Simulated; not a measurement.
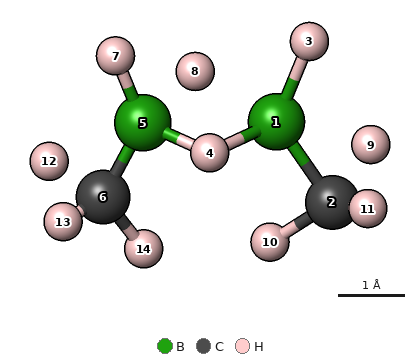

Figure 1. The input geometry (ball-and-stick view, seen at a tilt; atoms are numbered from 1 in the order of the input). Bond lengths as drawn: B–C 1.32 to 1.53 Å, B–H 1.18 to 1.44 Å and C–H 0.69 to 1.26 Å.

## Run report: C$_{2}$H$_{10}$B$_{2}$, single-point calculation

C$_{2}$H$_{10}$B$_{2}$ (diborane 1,2-di Me), multiplicity 11, computed with UKS PBE0/def2-TZVP.

Some settings of this run were made unusual or wrong on purpose. The geometry was changed on purpose from one at this level: B3LYP-D4/def2-SVP.

**The input**
```yaml
crystal:
  periodic: [false, false, false]
  atoms:
    - {symbol: B, position_ang: [0.375593, 0.979167, -0.386862]}
    - {symbol: C, position_ang: [-0.681553, 1.110622, -1.482894]}
    - {symbol: H, position_ang: [1.460599, 1.860030, -0.202043]}
    - {symbol: H, position_ang: [0.894273, -0.354439, -0.516696]}
    - {symbol: B, position_ang: [0.827040, -0.753929, 0.644255]}
    - {symbol: C, position_ang: [-0.051261, -1.725817, 0.485454]}
    - {symbol: H, position_ang: [1.814492, -0.686742, 1.290446]}
    - {symbol: H, position_ang: [0.263190, 0.664230, 1.249674]}
    - {symbol: H, position_ang: [-1.268516, 2.451713, -0.622814]}
    - {symbol: H, position_ang: [-1.413399, 0.218381, -0.988856]}
    - {symbol: H, position_ang: [-0.445441, 1.356459, -2.077166]}
    - {symbol: H, position_ang: [-0.471591, -1.771812, 1.826671]}
    - {symbol: H, position_ang: [0.050508, -2.511647, 0.449475]}
    - {symbol: H, position_ang: [-1.059726, -1.458141, -0.054659]}
basis:
  gaussian: {orbitals: def2-TZVP}
magnetization: {spin_polarized: true, initial_magnetization: 10}
hamiltonian: {xc: {name: PBE0}}
scf: {lower_state_search: light}
```

Run on 4 threads of Arm Neoverse V2, 23 GiB of memory available, shared host.

Launched with:
```bash
dft run in.yaml --threads 4 --pin off --events-out ev --progress --plain --max-ram 3916MiB
```

**The program's output**
```
Functional definition: PBE0
  name "PBE0"
  cite "Adamo & Barone, J. Chem. Phys. 110, 6158 (1999) doi:10.1063/1.478522"
  cite "Perdew, Burke & Ernzerhof, Phys. Rev. Lett. 77, 3865 (1996) doi:10.1103/PhysRevLett.77.3865"
  parent pbe
  parameter a = 0.25
  parameter kappa = 0.804
  parameter beta = 0.06672455060314922
  exchange = (1 - a)*pbe_x(kappa = kappa, mu = beta*pi^2/3) + a*exact_x
  correlation = pbe_c(beta = beta)
1138 factors; their error is unknown
mean field evaluation 1: about -3521.0703 eV, gradient 5.6e1 eV
mean field evaluation 2: about -3440.4378 eV, gradient 1.1e2 eV
mean field evaluation 4: about -3532.7629 eV, gradient 2.6e1 eV
mean field evaluation 8: about -3537.7437 eV, gradient 6.9e-1 eV
mean field evaluation 16: about -3537.9527 eV, gradient 6.0e-1 eV
mean field evaluation 32: about -3537.6513 eV, gradient 4.0e0 eV
mean field evaluation 64: about -3538.1126 eV, gradient 1.2e0 eV
mean field -3538.12724093 eV, -130.0237778753 hartree, gradient 4.7e-6 eV, S^2 30.013910; 13 other end points of the search recorded, 0 dependent functions left out
reference -3538.12728685 eV, -130.0237795630 hartree; 21, 11 occupied and 163, 173 virtual orbitals, 1138 factors
Total energy: -3538.12728685 eV, -130.0237795630 hartree
```

**Outcome**

```tsv
quantity	value
outcome	converged
total energy	−3538.1273 eV
⟨S²⟩	30.014
SCF solution under orbital rotations	stable
wall time	11 s (CPU time 41 s)
peak memory	0.46 GiB
```

**Diagnosis**

A setting was made wrong on purpose: spin. The run converged all the same; its numbers are those of the faulty input and shouldn't be used.
